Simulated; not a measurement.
**Two runs on BaTiO$_{3}$**

System: BaTiO$_{3}$ (5 atoms in the cell).
Method of the first run: DFT r2SCAN+U, scalar-relativistic, plane waves, PAW, Ueff = 4 eV on Ti d, no spin polarisation.

The structure derives from an entry of the Crystallography Open Database. Text and figures count atoms from 1; the logs count them from 0 in places.

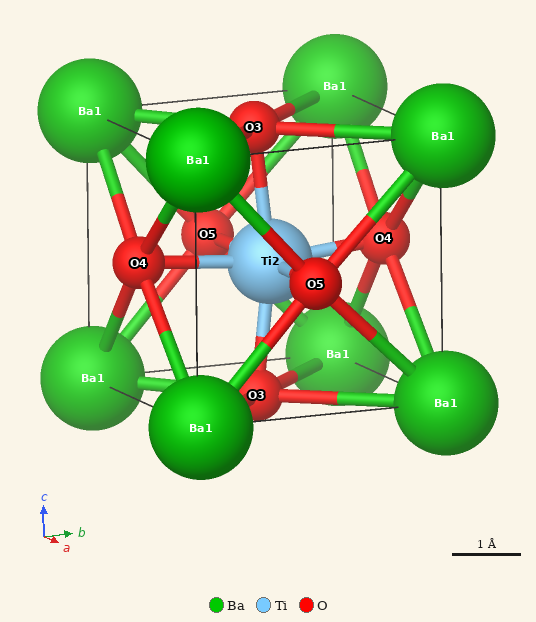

The input geometry (ball-and-stick view of the cell of the calculation, seen slightly off an axis; atoms are numbered from 1 in the order of the input).

### The input, the first run
```yaml
crystal:
  lattice:
    - [2.8562521801, 1.6859869635, 2.2914761188]
    - [-2.8216451001, 1.6029696518, 2.3077605018]
    - [-0.0545915609, -3.3093046748, 2.3139775705]
  atoms:
    - { symbol: Ba, position: [0.9996017427, 1.0133503744, 0.9976624576] }
    - { symbol: Ti, position: [0.4951863115, 0.5229655862, 0.479921051] }
    - { symbol: O, position: [0.4955569399, 0.4637083616, 0.9868527318] }
    - { symbol: O, position: [0.482380632, 0.9940312627, 0.5204792283] }
    - { symbol: O, position: [1.005974374, 0.4846444152, 0.4937845315] }
basis:
  ecutwfc: 500
kpoints:
  mp_grid: { grid: [6, 6, 6] }
hamiltonian:
  xc: r2scan
  hubbard: { sites: [{ species: Ti, l: d, u_eff: 4.0 }] }
scf:
  occupations: { method: gaussian, width: 0.05 }
output:
  forces: true
  stress: true
  eigenvalues: true
```

Launched with:
```bash
dft run input.yaml --threads 2 --pin off --max-ram 5120MiB --backend cpu --events-out ev --progress --plain --runs-dir out
```

Hardware: 2 threads of Intel Xeon (Sapphire Rapids), 192 GiB of memory available, shared host.

### Output, shortened to warnings, some set-up lines, iterations and results (the first run)
```
Basis set: ecut = 500 eV, 1655 PW (Γ), exchange–correlation on 120×120×120 points (64 copies of the dense FFT grid, shifted against one another)
Symmetry: 1 space group operations
k-points: 112 of 216 (time reversal used)
Initial density: superposition of atomic densities (chi_scale 0.1, normalization cell, long waves kept (reshape's long-wave potential 0.00 eV rms))
[...]
SCF iter   1: F=—  HF=-10180.651858 eV  |F-HF|=—  |Δ(HF+E_count)|=         —  Δρ=6.86e-2  dr2=4.35e0  dr2_τ=3.63e-1  ethr=3.10e-3  ⟨swp⟩=7.0  Hψ=15098  notcnv=0
SCF iter   2: F=—  HF=-10180.209567 eV  |F-HF|=—  |Δ(HF+E_count)|=   4.42e-1  Δρ=3.48e-2  dr2=6.37e-1  dr2_τ=1.01e-1  ethr=3.10e-3  ⟨swp⟩=3.2  Hψ=6847  notcnv=0  defer=112
SCF iter   3: F=—  HF=-10180.205790 eV  |F-HF|=—  |Δ(HF+E_count)|=   3.78e-3  Δρ=1.41e-2  dr2=1.44e-1  dr2_τ=1.24e-2  ethr=1.59e-3  ⟨swp⟩=2.2  Hψ=4131  notcnv=0  defer=112
SCF iter   4: F=—  HF=-10180.214880 eV  |F-HF|=—  |Δ(HF+E_count)|=   9.09e-3  Δρ=6.48e-3  dr2=2.30e-2  dr2_τ=3.30e-3  ethr=3.60e-4  ⟨swp⟩=2.3  Hψ=4975  notcnv=0  defer=112
SCF iter   5: F=—  HF=-10180.214394 eV  |F-HF|=—  |Δ(HF+E_count)|=   4.86e-4  Δρ=2.02e-3  dr2=2.69e-3  dr2_τ=2.20e-4  ethr=5.76e-5  ⟨swp⟩=2.6  Hψ=5392  notcnv=0  defer=112
SCF iter   6: F=—  HF=-10180.214270 eV  |F-HF|=—  |Δ(HF+E_count)|=   1.24e-4  Δρ=5.32e-4  dr2=1.78e-4  dr2_τ=1.88e-5  ethr=6.73e-6  ⟨swp⟩=2.0  Hψ=4227  notcnv=0  defer=112
SCF iter   7: F=—  HF=-10180.214270 eV  |F-HF|=—  |Δ(HF+E_count)|=   1.73e-7  Δρ=2.74e-4  dr2=5.70e-5  dr2_τ=3.86e-6  ethr=4.46e-7  ⟨swp⟩=2.0  Hψ=4306  notcnv=0  defer=112
SCF iter   8: F=—  HF=-10180.214263 eV  |F-HF|=—  |Δ(HF+E_count)|=   6.66e-6  Δρ=3.97e-5  dr2=5.68e-7  dr2_τ=1.09e-7  ethr=1.43e-7  ⟨swp⟩=2.3  Hψ=4141  notcnv=0  defer=112
SCF iter   9: F=-10180.214264 eV  HF=-10180.214264 eV  |F-HF|=1.16e-8  |Δ(HF+E_count)|=   5.71e-7  Δρ=5.68e-6  dr2=1.56e-8  dr2_τ=2.70e-9  ethr=2.50e-10  ⟨swp⟩=12.0  Hψ=14914 …
SCF 1 converged in 9 iterations: F = -10180.214264 eV  dr2 = 1.56e-8
SCF converged after 9 iterations
Free energy (F): -10180.214264 eV
Harris-Foulkes:  -10180.214264 eV  (|F-HF|=1.16e-8)
Internal energy: -10180.214264 eV  (E = F + TS)
E sigma→0 (E₀):  -10180.214264 eV
Fermi energy:    11.381833 eV
--- Per-component energies (eV) ---
  E_band       = -181.914604
  E_kinetic    = 972.650288
  E_local      = -2098.501117  (includes V_loc(G=0)·N_el)
  E_nonlocal   = 198.064750
  E_hartree    = 815.285163
  E_xc         = -475.498684
  E_vxc        = -604.421184  (∫ρ·V_xc dr)
  E_hubbard    = 3.255675  (on-site DFT+U / exact-exchange correction)
  E_vhub       = 2.301832  (the Hubbard potential's part of the band-sum identity)
  E_paw        = -6784.039863  (= ΣΔE_a)
  E_vpaw       = -319.323710  (= ΣTr[D̂ρ^β])
  E_aug_tail   = 0.003101  (compensation charges beyond the density's cutoff)
  E_vtau       = 36.741069  (kinetic-family band-sum trace: ∫τ·v_τ [+ j·A + Jᵃ·Aᵃ] dr)
  E_ewald      = -2811.154712
  E_core_change = -0.278864  (= ΣΔE_core)
  E_smearing   = -0.000000  (= −TS)
  E_closure    = 0.000000  (closes the sum)
  Σ components = -10180.214264   (vs F -10180.214264, Δ=0.00e0)
--- Forces (eV/Å), atoms counted from 1 ---
  atom   1  Ba     0.05545502     0.12398789    -0.33315487
  atom   2  Ti     0.24531616    -0.68712546    -0.09462868
  atom   3  O     -0.54007309    -0.22654866     1.21150081
  atom   4  O      0.91231689     0.53142758    -0.64506265
  atom   5  O     -0.67305678     0.25828840    -0.13862372
  max |Σ_I F_I| component: 4.18e-5 eV/Å
--- Stress (GPa, compression-positive) ---
       -0.215404      -4.014145       0.909854
       -4.014144      -2.523018       1.316662
        0.909855       1.316662       0.973155
  P = ⅓ Tr σ = -0.5884 GPa (-5.884 kbar)
Occupation matrices written to [file]
```

For the second run the input was changed thus:
```diff
-    - [2.8562521801, 1.6859869635, 2.2914761188]
-    - [-2.8216451001, 1.6029696518, 2.3077605018]
-    - [-0.0545915609, -3.3093046748, 2.3139775705]
+    - [2.6658469161, 1.7878999317, 2.6295746016]
+    - [-2.547108995, 1.9607221826, 2.3624863926]
+    - [0.2090374202, -3.5373566041, 2.3469442192]
-    - { symbol: Ba, position: [0.9996017427, 1.0133503744, 0.9976624576] }
-    - { symbol: Ti, position: [0.4951863115, 0.5229655862, 0.479921051] }
-    - { symbol: O, position: [0.4955569399, 0.4637083616, 0.9868527318] }
-    - { symbol: O, position: [0.482380632, 0.9940312627, 0.5204792283] }
-    - { symbol: O, position: [1.005974374, 0.4846444152, 0.4937845315] }
+    - { symbol: Ba, position: [0.9975542635, 1.0221740988, 0.9708971573] }
+    - { symbol: Ti, position: [0.4877472673, 0.4810214188, 0.4822001281] }
+    - { symbol: O, position: [0.4878409467, 0.459861393, 0.9763969881] }
+    - { symbol: O, position: [0.499667398, 0.9927161341, 0.5809390559] }
+    - { symbol: O, position: [1.0058901246, 0.5229269553, 0.4682666707] }
```

Predict how the results change.

With the same functional and potentials, the second run lies 369.4 meV per atom higher. The gap on the mesh goes from 2.74 to 1.68 eV. The pressure goes from −0.59 to −5.39 GPa. The largest force goes from 1.346 to 2.524 eV/Å. The volume per atom goes from 12.96 to 13.75 Å³. The SCF takes 10 iterations against 9. The plane waves at Γ go from 1655 to 1751.

### Output, shortened to warnings, some set-up lines, iterations and results (the second run)
```
Basis set: ecut = 500 eV, 1751 PW (Γ), exchange–correlation on 128×120×128 points (64 copies of the dense FFT grid, shifted against one another)
Symmetry: 1 space group operations
k-points: 112 of 216 (time reversal used)
Initial density: superposition of atomic densities (chi_scale 0.1, normalization cell, long waves kept (reshape's long-wave potential 0.00 eV rms))
[...]
SCF iter   1: F=—  HF=-10179.078171 eV  |F-HF|=—  |Δ(HF+E_count)|=         —  Δρ=7.00e-2  dr2=5.25e0  dr2_τ=3.58e-1  ethr=3.10e-3  ⟨swp⟩=6.9  Hψ=14965  notcnv=0
SCF iter   2: F=—  HF=-10178.398495 eV  |F-HF|=—  |Δ(HF+E_count)|=   6.80e-1  Δρ=3.73e-2  dr2=8.02e-1  dr2_τ=1.28e-1  ethr=3.10e-3  ⟨swp⟩=3.5  Hψ=6900  notcnv=0  defer=112
SCF iter   3: F=—  HF=-10178.370876 eV  |F-HF|=—  |Δ(HF+E_count)|=   2.76e-2  Δρ=1.62e-2  dr2=2.49e-1  dr2_τ=1.69e-2  ethr=2.00e-3  ⟨swp⟩=2.2  Hψ=4155  notcnv=0  defer=112
SCF iter   4: F=—  HF=-10178.370342 eV  |F-HF|=—  |Δ(HF+E_count)|=   5.34e-4  Δρ=9.12e-3  dr2=5.59e-2  dr2_τ=6.17e-3  ethr=6.23e-4  ⟨swp⟩=3.1  Hψ=4849  notcnv=0  defer=112
SCF iter   5: F=—  HF=-10178.367512 eV  |F-HF|=—  |Δ(HF+E_count)|=   2.83e-3  Δρ=2.88e-3  dr2=6.84e-3  dr2_τ=5.23e-4  ethr=1.40e-4  ⟨swp⟩=2.3  Hψ=5193  notcnv=0  defer=112
SCF iter   6: F=—  HF=-10178.367137 eV  |F-HF|=—  |Δ(HF+E_count)|=   3.75e-4  Δρ=1.13e-3  dr2=7.58e-4  dr2_τ=9.77e-5  ethr=1.71e-5  ⟨swp⟩=2.1  Hψ=4246  notcnv=0  defer=112
SCF iter   7: F=—  HF=-10178.367113 eV  |F-HF|=—  |Δ(HF+E_count)|=   2.39e-5  Δρ=5.20e-4  dr2=2.49e-4  dr2_τ=1.25e-5  ethr=1.90e-6  ⟨swp⟩=2.0  Hψ=4297  notcnv=0  defer=112
SCF iter   8: F=—  HF=-10178.367090 eV  |F-HF|=—  |Δ(HF+E_count)|=   2.29e-5  Δρ=7.73e-5  dr2=4.01e-6  dr2_τ=7.61e-7  ethr=6.23e-7  ⟨swp⟩=2.2  Hψ=3763  notcnv=0  defer=112
SCF iter   9: F=—  HF=-10178.367091 eV  |F-HF|=—  |Δ(HF+E_count)|=   1.39e-6  Δρ=2.02e-5  dr2=3.48e-7  dr2_τ=1.57e-8  ethr=1.00e-8  ⟨swp⟩=2.7  Hψ=4798  notcnv=0  defer=112
SCF iter  10: F=-10178.367091 eV  HF=-10178.367091 eV  |F-HF|=2.35e-8  |Δ(HF+E_count)|=   9.61e-8  Δρ=7.88e-6  dr2=3.84e-8  dr2_τ=3.99e-9  ethr=2.50e-10  ⟨swp⟩=11.4  Hψ=14404 …
SCF 1 converged in 10 iterations: F = -10178.367091 eV  dr2 = 3.84e-8
SCF converged after 10 iterations
Free energy (F): -10178.367091 eV
Harris-Foulkes:  -10178.367091 eV  (|F-HF|=2.35e-8)
Internal energy: -10178.367091 eV  (E = F + TS)
E sigma→0 (E₀):  -10178.367091 eV
Fermi energy:    10.508646 eV
--- Per-component energies (eV) ---
  E_band       = -213.847056
  E_kinetic    = 967.688514
  E_local      = -2180.973361  (includes V_loc(G=0)·N_el)
  E_nonlocal   = 198.745963
  E_hartree    = 841.149275
  E_xc         = -473.826007
  E_vxc        = -602.348064  (∫ρ·V_xc dr)
  E_hubbard    = 3.217057  (on-site DFT+U / exact-exchange correction)
  E_vhub       = 2.277684  (the Hubbard potential's part of the band-sum identity)
  E_paw        = -6783.370811  (= ΣΔE_a)
  E_vpaw       = -318.420271  (= ΣTr[D̂ρ^β])
  E_aug_tail   = 0.003104  (compensation charges beyond the density's cutoff)
  E_vtau       = 36.880727  (kinetic-family band-sum trace: ∫τ·v_τ [+ j·A + Jᵃ·Aᵃ] dr)
  E_ewald      = -2750.721960
  E_core_change = -0.278864  (= ΣΔE_core)
  E_smearing   = -0.000000  (= −TS)
  E_closure    = 0.000000  (closes the sum)
  Σ components = -10178.367091   (vs F -10178.367091, Δ=0.00e0)
--- Forces (eV/Å), atoms counted from 1 ---
  atom   1  Ba     0.93864763    -0.20691790     0.02585864
  atom   2  Ti    -1.24495616    -0.57740191    -0.00810115
  atom   3  O     -1.09251409    -0.82393297     1.79793118
  atom   4  O      0.35203419     1.57453805    -1.94083269
  atom   5  O      1.04678256     0.03378660     0.12512802
  max |Σ_I F_I| component: 7.19e-5 eV/Å
--- Stress (GPa, compression-positive) ---
       16.695411      10.483733      -9.006556
       10.483732     -20.821122      -8.855083
       -9.006557      -8.855083     -12.038845
  P = ⅓ Tr σ = -5.3882 GPa (-53.882 kbar)
Occupation matrices written to [file]
```

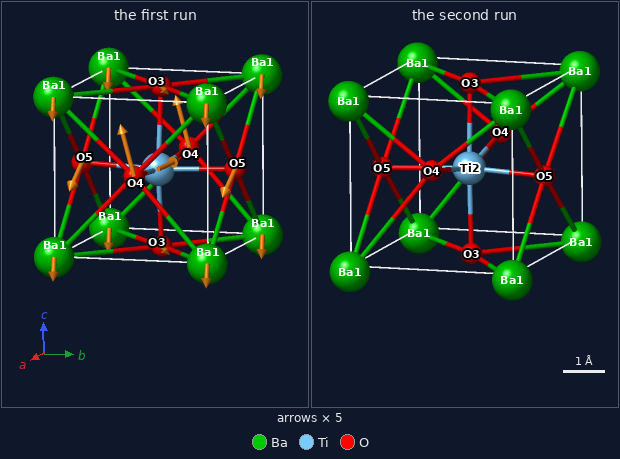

The two input geometries at one scale (ball-and-stick view of the cell of the calculation, set on other vectors, seen slightly off an axis). The orange arrows on the first give the shifts of the atoms relative to the cell, with their mean removed, magnified 5 times. The atom that moves furthest relative to the cell is O4 (0.27 Å). By element the largest moves are O 0.27 Å, Ti 0.18 Å, Ba 0.12 Å. (The mean shift of all atoms is removed.) The volume changes by +6.1 %, with a 3.982 → 3.989 Å (+0.2 %), b 4.031 → 4.149 Å (+2.9 %), c 4.038 → 4.250 Å (+5.2 %), α 88.5° → 91.3°, β 89.3° → 96.5°, γ 89.8° → 100.2°. Among the contacts that change: Ba1–O4 2.834 → 3.363 Å, Ba1–O3 2.980 → 3.346 Å, Ba1–O5 2.752 → 3.089 Å, Ti2–O4 1.886 → 2.046 Å.

### The two runs side by side

| quantity | the first run | the second run |
| --- | --- | --- |
| outcome | converged | converged |
| free energy per atom (eV) | −2036.0429 | −2035.6734 |
| gap on the mesh (eV) | 2.74 | 1.68 |
| pressure (GPa) | −0.59 | −5.39 |
| volume per atom (Å³) | 12.96 | 13.75 |
| largest force (eV/Å) | 1.346 | 2.524 |
| SCF iterations | 9 | 10 |
| irreducible k-points | 112 | 112 |
| plane waves at Γ | 1655 | 1751 |
| wall time (shared host) | 29 s | 26 s |
